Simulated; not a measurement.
# Optical absorption of SiC by LDA, PBEsol and PBE

Moissanite 3C (SiC), cubic, space group F4̄3m (No. 216); a = 4.358 Å. The same cell was run with LDA, PBEsol and PBE on 14 × 14 × 14 k-points with the bands interpolated in between, for independent particles. The plot shows ε₂.

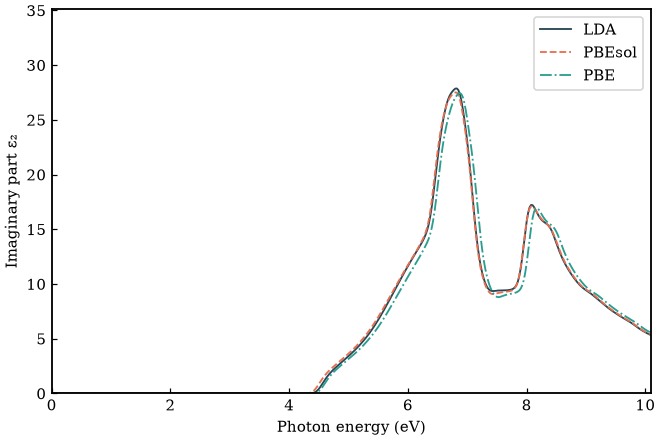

| functional | smallest vertical gap (eV) | ε∞ | one peak of ε₂ (eV) |
| --- | --- | --- | --- |
| LDA | 4.51 | 7.30 | 6.8 |
| PBEsol | 4.45 | 7.35 | 6.8 |
| PBE | 4.55 | 7.20 | 6.9 |

PBE opens the widest vertical gap, 4.55 eV, 0.10 eV more than PBEsol, and has the lowest ε∞. The attraction between electron and hole is left out; it would move strength to lower energies. Local fields are left out. With LDA the smallest gap of all, 1.32 eV, is indirect; the weak absorption that sets in there needs phonons and is missing here. All of these functionals as a rule give too small a gap.

Values given without a source come from calculations.

Measured cost of the runs behind these results (SCF, optical response and bands, SiC, 2 atoms, k-mesh 9×9×9, cutoff 420 eV, dense mesh 14×14×14), all on 4 threads of Arm Neoverse V1, shared host:

| level | wall time |
| --- | --- |
| PBEsol | 3.3 s |
| LDA | 3.2 s |
| PBE | 3.3 s |
